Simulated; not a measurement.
BaGe₂: geometry relaxation (part 1 of 2)

- system: BaGe₂ (6 atoms in the cell)
- method: DFT, r2SCAN, PAW with the program's default frozen-core files, scalar-relativistic, no spin polarisation

The structure derives from an entry of the Crystallography Open Database. It belongs to a series of runs on one base structure; here: reactant 2 relaxed, PAW files. Figures and captions count atoms from 1; the log counts them from 0 in places.

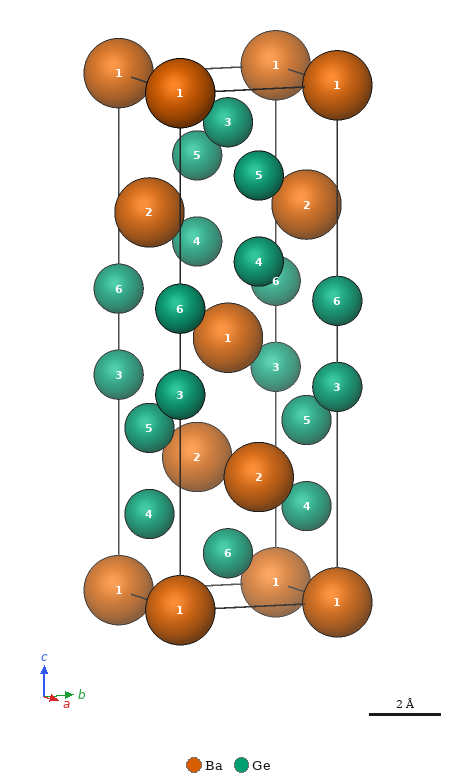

Fig. 1: The input geometry (spheres-only view of the cell 2 times as large as that of the calculation, set on its symmetry axes, seen slightly off an axis; atoms are numbered from 1 in the order of the input).

## The input
```yaml
crystal:
  lattice:
    - [-2.3845, 2.3845, 7.3685]
    - [2.3845, -2.3845, 7.3685]
    - [2.3845, 2.3845, -7.3685]
  atoms:
    - { symbol: Ba, position: [0.0, 0.0, 0.0] }
    - { symbol: Ba, position: [0.75, 0.25, 0.5] }
    - { symbol: Ge, position: [0.41678, 0.41678, 0.0] }
    - { symbol: Ge, position: [0.16678, 0.66678, 0.5] }
    - { symbol: Ge, position: [0.33322, 0.83322, 0.5] }
    - { symbol: Ge, position: [0.58322, 0.58322, 0.0] }
kpoints:
  mp_grid: { grid: [10, 10, 10] }
scf:
  occupations: { method: fermi_dirac, width: 0.05 }
hamiltonian:
  xc: r2scan
  pseudopotentials: { kind: paw }
output:
  forces: true
  stress: true
  eigenvalues: true
relax:
  f_tol: 0.005
  max_steps: 50
  cell: {}
```

Hardware: 2 threads of AMD EPYC (Zen 4), 16 GiB of memory available, shared host.

Run as:
```bash
dft run input.yaml --threads 2 --pin off --max-ram 5120MiB --backend cpu --events-out ev --progress --plain --runs-dir out
```

## The program's output
```
basis.fft_grid_basis auto: the FFT boxes are laid along the combinations [[1, 0, 1], [0, 1, 1], [0, 0, 1]] of the cell's own vectors, 4.769, 4.769 and 8.103 Å long. The dense box has 36×36×60 points. Along the cell's own vectors, as sized, it would have 60×60×60, 2.78 times as many. Of the 16 symmetry operations that the crystal satisfies within crystal.symmetry.tolerance (time reversal apart; of a slab, those that keep its plane) the dense box along the cell's own vectors carries 16, and the one as laid loses 12 of those. basis.fft_grid_basis: typed keeps the cell's own vectors: state it where this run's energies or levels are differenced outside the engine with another run's, or held beside a run that keeps those vectors.
Engine: dft, x86_64-unknown-linux-gnu
Pseudopotentials: kind: paw
Pseudopotential: Ba, paw, valence charge 10, recommended cutoff 500 eV (meta_gga), Ba.paw
Pseudopotential: Ge, paw, valence charge 14, recommended cutoff 500 eV (meta_gga), Ge.paw
Functional definition: r2SCAN
  parameter k0 = 0.174
  parameter k1 = 0.065
  parameter a1 = 4.9479
  exchange = r2scan_x(k0 = k0, k1 = k1, a1 = a1)
  correlation = r2scan_c
Crystal: 6 atoms, lattice volume = 167.584 Å³
Basis set: ecut = 500 eV, 4259 PW (Γ), FFT grids on a1+a3, a2+a3, a3, exchange–correlation on 144×144×240 points (64 copies of the dense FFT grid, shifted against one another)
Bands: 46, of which v1, the nominal top of the filled ones, is band 38 counted from 1 (37 counted from 0)
Symmetry: 16 space group operations
Space group: I41/amd (ITA 141), of the structure as read, at distance tolerance 5.5e-5 Å
k-points: 102 of 1000
Non-local potential: Ba, projectors of the file, l = 0: 3, l = 1: 2, l = 2: 2, l = 3: 2
Non-local potential: Ge, projectors of the file, l = 0: 2, l = 1: 2, l = 2: 3, l = 3: 1
PAW form: soft (Blöchl's): semilocal exchange-correlation on the pseudo side does not see the compensation charge
PAW frozen core: Ba, regenerated for the run's functional (the file was generated under x = pbe(κ = 0.804, μ = 0.2195149727645171), c = pbe(β = 0.06672455060314922))
PAW frozen core: Ge, regenerated for the run's functional (the file was generated under x = pbe(κ = 0.804, μ = 0.2195149727645171), c = pbe(β = 0.06672455060314922))
PAW one-centre angular grid: Ba, 302 points (default); XC on 160 Gauss nodes
PAW one-centre angular grid: Ge, 590 points (default); XC on 160 Gauss nodes
Initial density: superposition of atomic densities (neutral atoms: chi_scale 0, normalization atom), corrected by the library's trained network
Initial wavefunctions: pseudopotential atomic-orbital guess
Functional: x = r2scan, c = r2scan; τ floored in thin density (d = 2e-4 eV/Å³)
SCF iter   1: F=—  HF=-29143.906487 eV  |F-HF|=—  |Δ(HF+E_count)|=         —  Δρ=6.36e-3  dr2=6.25e-2  dr2_τ=9.48e-3  ethr=1.77e-3  ⟨swp⟩=8.4  Hψ=20383  notcnv=0  defer=37
preconditioner: auto → Kerker (q_TF=auto, 2.391 Å⁻¹)  [metal: Δε(μ)=0.019 eV  Ē_g=10.638 eV  σ=0.050 eV  W_gap=0.09  n_scr=32 (ndim 8)  ℏωp=16.2 eV  f_vac=0.000  D(μ)=2.52/eV (n_scr^D=10)]
SCF iter   2: F=—  HF=-29144.044352 eV  |F-HF|=—  |Δ(HF+E_count)|=   1.38e-1  Δρ=3.03e-3  dr2=2.55e-2  dr2_τ=3.96e-4  ethr=8.23e-5  ⟨swp⟩=2.8  Hψ=10112  notcnv=0  defer=200
SCF iter   3: F=—  HF=-29144.041845 eV  |F-HF|=—  |Δ(HF+E_count)|=   2.51e-3  Δρ=1.90e-3  dr2=1.13e-2  dr2_τ=1.79e-4  ethr=3.36e-5  ⟨swp⟩=2.6  Hψ=6583  notcnv=0  defer=200
SCF iter   4: F=—  HF=-29144.039923 eV  |F-HF|=—  |Δ(HF+E_count)|=   1.92e-3  Δρ=4.01e-4  dr2=3.62e-4  dr2_τ=9.78e-6  ethr=1.49e-5  ⟨swp⟩=2.3  Hψ=7069  notcnv=0  defer=200
SCF iter   5: F=—  HF=-29144.040038 eV  |F-HF|=—  |Δ(HF+E_count)|=   1.15e-4  Δρ=1.14e-4  dr2=2.68e-5  dr2_τ=4.34e-7  ethr=4.76e-7  ⟨swp⟩=2.0  Hψ=8378  notcnv=0  defer=200
SCF iter   6: F=—  HF=-29144.040068 eV  |F-HF|=—  |Δ(HF+E_count)|=   3.04e-5  Δρ=2.61e-5  dr2=2.61e-6  dr2_τ=1.65e-8  ethr=3.53e-8  ⟨swp⟩=2.0  Hψ=8430  notcnv=0  defer=200
SCF iter   7: F=—  HF=-29144.040069 eV  |F-HF|=—  |Δ(HF+E_count)|=   9.87e-7  Δρ=7.67e-6  dr2=2.65e-7  dr2_τ=2.19e-9  ethr=3.44e-9  ⟨swp⟩=2.0  Hψ=6093  notcnv=0  defer=200
SCF iter   8: F=-29144.040069 eV  HF=-29144.040069 eV  |F-HF|=3.65e-9  |Δ(HF+E_count)|=   5.47e-8  Δρ=2.37e-6  dr2=1.31e-8  dr2_τ=1.51e-10  ethr=1.32e-10  ⟨swp⟩=11.2  Hψ=22589  notcnv=0
SCF 1 converged in 8 iterations: F = -29144.040069 eV  dr2 = 1.31e-8
  greatest PAW one-centre occupation: 0.998 electrons in one spin orbital (limit 2), on the Ge atom at site 5 (counted from 0), in its partial waves of l = 2
relax step   1: F+E_penalty+E_count = -29144.04006904 eV  Δ(F+E_penalty+E_count) = +0.000e0 eV  max|allowed force component| = 5.443e-2 eV/Å  Δτ_max = 0.0000 Å  P = +0.380 GPa  Ω = 167.584 Å³  (8 SCF iters, dr2 threshold 1.00e-7 eV, accepted)
Crystal: 6 atoms, lattice volume = 169.321 Å³
Basis set: ecut = 500 eV, 4315 PW (Γ), FFT grids on a1+a3, a2+a3, a3, exchange–correlation on 144×144×240 points (64 copies of the dense FFT grid, shifted against one another)
Initial density: handed on by an earlier stage of this run
Initial wavefunctions: those handed on with the density
iter 1 solved again at ethr=1.03e-6 eV; its pass at ethr=3.10e-3 eV (dr2=7.86e-4 eV) is discarded
SCF iter   1: F=—  HF=-29144.039508 eV  |F-HF|=—  |Δ(HF+E_count)|=         —  Δρ=4.95e-4  dr2=9.76e-4  dr2_τ=7.72e-4  ethr=1.03e-6  ⟨swp⟩=3.0  Hψ=25777  notcnv=0
preconditioner: auto → Kerker (q_TF=auto, 2.387 Å⁻¹)  [metal: Δε(μ)=0.015 eV  Ē_g=10.638 eV  σ=0.050 eV  W_gap=0.07  n_scr=32 (ndim 8)  ℏωp=16.1 eV  f_vac=0.000  D(μ)=2.46/eV (n_scr^D=10)]
SCF iter   2: F=—  HF=-29144.043373 eV  |F-HF|=—  |Δ(HF+E_count)|=   3.87e-3  Δρ=3.34e-4  dr2=4.70e-4  dr2_τ=1.73e-6  ethr=1.03e-6  ⟨swp⟩=2.0  Hψ=8602  notcnv=0
SCF iter   3: F=—  HF=-29144.043262 eV  |F-HF|=—  |Δ(HF+E_count)|=   1.11e-4  Δρ=9.44e-5  dr2=2.09e-5  dr2_τ=9.94e-7  ethr=6.19e-7  ⟨swp⟩=2.0  Hψ=5714  notcnv=0
SCF iter   4: F=—  HF=-29144.043275 eV  |F-HF|=—  |Δ(HF+E_count)|=   1.31e-5  Δρ=5.18e-5  dr2=3.97e-6  dr2_τ=1.40e-7  ethr=2.75e-8  ⟨swp⟩=2.0  Hψ=8543  notcnv=0
SCF iter   5: F=—  HF=-29144.043279 eV  |F-HF|=—  |Δ(HF+E_count)|=   3.63e-6  Δρ=1.86e-5  dr2=7.39e-7  dr2_τ=1.65e-8  ethr=5.23e-9  ⟨swp⟩=2.0  Hψ=8577  notcnv=0
SCF iter   6: F=-29144.043279 eV  HF=-29144.043279 eV  |F-HF|=1.59e-8  |Δ(HF+E_count)|=   7.39e-8  Δρ=6.01e-6  dr2=7.47e-8  dr2_τ=1.93e-9  ethr=7.89e-10  ⟨swp⟩=6.1  Hψ=20637  notcnv=0
SCF 2 converged in 6 iterations: F = -29144.043279 eV  dr2 = 7.47e-8
relax step   2: F+E_penalty+E_count = -29144.04327902 eV  Δ(F+E_penalty+E_count) = -3.210e-3 eV  max|allowed force component| = 2.200e-2 eV/Å  Δτ_max = 0.0013 Å  P = -0.031 GPa  Ω = 169.321 Å³  energy of the carried Pulay correction = -3.037e-4 eV  (6 SCF iters, dr2 threshold 6.00e-7 eV, accepted)
Crystal: 6 atoms, lattice volume = 169.283 Å³
Basis set: ecut = 500 eV, 4299 PW (Γ), FFT grids on a1+a3, a2+a3, a3, exchange–correlation on 144×144×240 points (64 copies of the dense FFT grid, shifted against one another)
iter 1 solved again at ethr=6.60e-9 eV; its pass at ethr=3.10e-3 eV (dr2=5.01e-6 eV) is discarded
SCF iter   1: F=—  HF=-29144.043340 eV  |F-HF|=—  |Δ(HF+E_count)|=         —  Δρ=6.80e-5  dr2=4.89e-6  dr2_τ=2.35e-5  ethr=6.60e-9  ⟨swp⟩=3.0  Hψ=22283  notcnv=0
preconditioner: auto → Kerker (q_TF=auto, 2.387 Å⁻¹)  [metal: Δε(μ)=0.016 eV  Ē_g=10.642 eV  σ=0.050 eV  W_gap=0.08  n_scr=32 (ndim 8)  ℏωp=16.1 eV  f_vac=0.000  D(μ)=2.45/eV (n_scr^D=10)]
SCF iter   2: F=—  HF=-29144.043371 eV  |F-HF|=—  |Δ(HF+E_count)|=   3.11e-5  Δρ=4.90e-5  dr2=2.95e-6  dr2_τ=1.52e-8  ethr=6.44e-9  ⟨swp⟩=2.0  Hψ=8529  notcnv=0
SCF iter   3: F=—  HF=-29144.043371 eV  |F-HF|=—  |Δ(HF+E_count)|=   6.82e-8  Δρ=1.62e-5  dr2=2.53e-7  dr2_τ=9.41e-9  ethr=3.88e-9  ⟨swp⟩=2.0  Hψ=5721  notcnv=0
SCF iter   4: F=—  HF=-29144.043371 eV  |F-HF|=—  |Δ(HF+E_count)|=   8.33e-8  Δρ=7.50e-6  dr2=8.04e-8  dr2_τ=5.33e-10  ethr=3.33e-10  ⟨swp⟩=2.8  Hψ=8494  notcnv=0
SCF iter   5: F=-29144.043371 eV  HF=-29144.043371 eV  |F-HF|=1.16e-8  |Δ(HF+E_count)|=   2.10e-8  Δρ=2.26e-6  dr2=1.05e-8  dr2_τ=1.22e-10  ethr=3.98e-11  ⟨swp⟩=4.7  Hψ=18083  notcnv=0
SCF 3 converged in 5 iterations: F = -29144.043371 eV  dr2 = 1.05e-8
relax step   3: F+E_penalty+E_count = -29144.04337134 eV  Δ(F+E_penalty+E_count) = -9.233e-5 eV  max|allowed force component| = 3.596e-3 eV/Å  Δτ_max = 0.0011 Å  P = -0.006 GPa  Ω = 169.283 Å³  energy of the carried Pulay correction = -2.971e-4 eV  (5 SCF iters, dr2 threshold 3.03e-8 eV, accepted)
Initial wavefunctions: pseudopotential atomic-orbital guess (no wavefunctions were taken with the density)
iter 1 solved again at ethr=3.39e-7 eV; its pass at ethr=3.10e-3 eV (dr2=2.57e-4 eV) is discarded
SCF iter   1: F=—  HF=-29144.043595 eV  |F-HF|=—  |Δ(HF+E_count)|=         —  Δρ=5.38e-5  dr2=1.13e-7  dr2_τ=8.33e-8  ethr=3.39e-7  ⟨swp⟩=3.2  Hψ=33854  notcnv=0
eigensolver tolerance schedule: the retry pair's looser diagonalisation over-reported the residual by 2286.27 of it (diagonalisation noise at 0.33 of the residual, at the tolerance the schedule requests for it); recorded, not acted on — ethr = c·dr2/N_el stays at c = 1.0e-1
SCF iter   2: F=—  HF=-29144.043656 eV  |F-HF|=—  |Δ(HF+E_count)|=   6.15e-5  Δρ=2.76e-5  dr2=4.86e-8  dr2_τ=3.03e-7  ethr=1.48e-10  ⟨swp⟩=2.8  Hψ=9890  notcnv=0
SCF iter   3: F=—  HF=-29144.043672 eV  |F-HF|=—  |Δ(HF+E_count)|=   1.59e-5  Δρ=6.26e-6  dr2=3.53e-9  dr2_τ=1.57e-8  ethr=6.39e-11  ⟨swp⟩=2.0  Hψ=8609  notcnv=0
SCF iter   4: F=—  HF=-29144.043673 eV  |F-HF|=—  |Δ(HF+E_count)|=   8.77e-7  Δρ=1.25e-6  dr2=9.29e-10  dr2_τ=4.89e-10  ethr=4.64e-12  ⟨swp⟩=2.0  Hψ=8613  notcnv=0
SCF iter   5: F=—  HF=-29144.043673 eV  |F-HF|=—  |Δ(HF+E_count)|=   2.37e-8  Δρ=2.59e-7  dr2=1.79e-10  dr2_τ=6.90e-12  ethr=1.22e-12  ⟨swp⟩=2.0  Hψ=8377  notcnv=0
SCF iter   6: F=-29144.043673 eV  HF=-29144.043673 eV  |F-HF|=3.64e-12  |Δ(HF+E_count)|=  1.86e-10  Δρ=8.53e-8  dr2=1.36e-11  dr2_τ=2.73e-13  ethr=1.00e-12  ⟨swp⟩=4.9  Hψ=17869  notcnv=0
SCF 4 converged in 6 iterations: F = -29144.043673 eV  dr2 = 1.36e-11
relax step   4: F+E_penalty+E_count = -29144.04367282 eV  Δ(F+E_penalty+E_count) = -3.015e-4 eV  max|allowed force component| = 3.548e-3 eV/Å  Δτ_max = 0.0000 Å  P = -0.005 GPa  Ω = 169.283 Å³  stress off target by 1.26e-2 GPa  SCF on the basis re-selected at this cell (its energy is not comparable with the rows above)  (6 SCF iters)
```

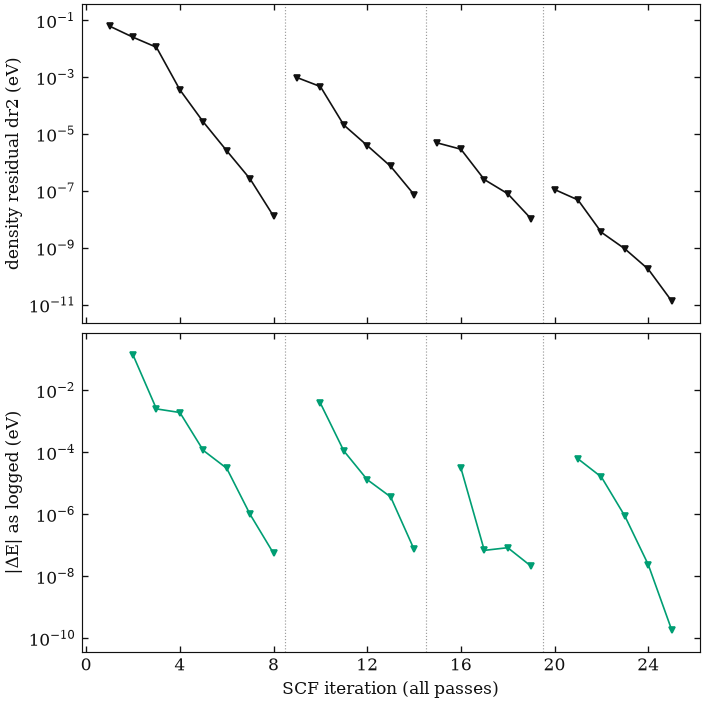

Fig. 2: Convergence of the self-consistent field: density residual dr2 and size of the energy change against the SCF iteration. The dotted lines part the SCF passes of the relaxation: geometry steps, rejected trials and re-solves on a re-selected basis. The passes take 8, 6, 5 and 6 iterations.

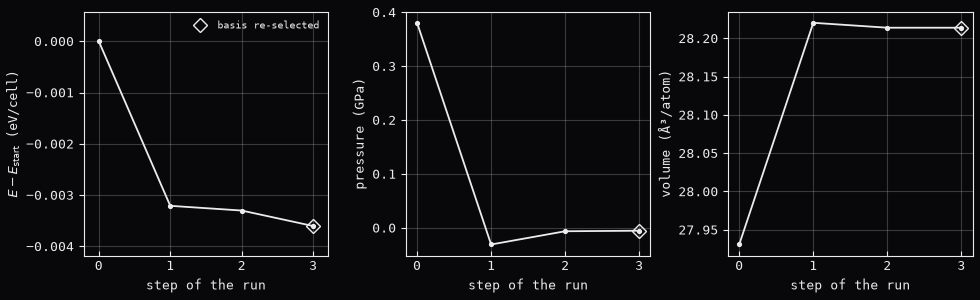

Fig. 3: Progress of the relaxation, step by step (the first geometry is step 0 here and step 1 in the log).

The run behind this (6 atoms in its input) needed 1.7 min on 2 threads of AMD EPYC 9R14 (Zen 4). The machine was shared with other jobs. The program was a development build.
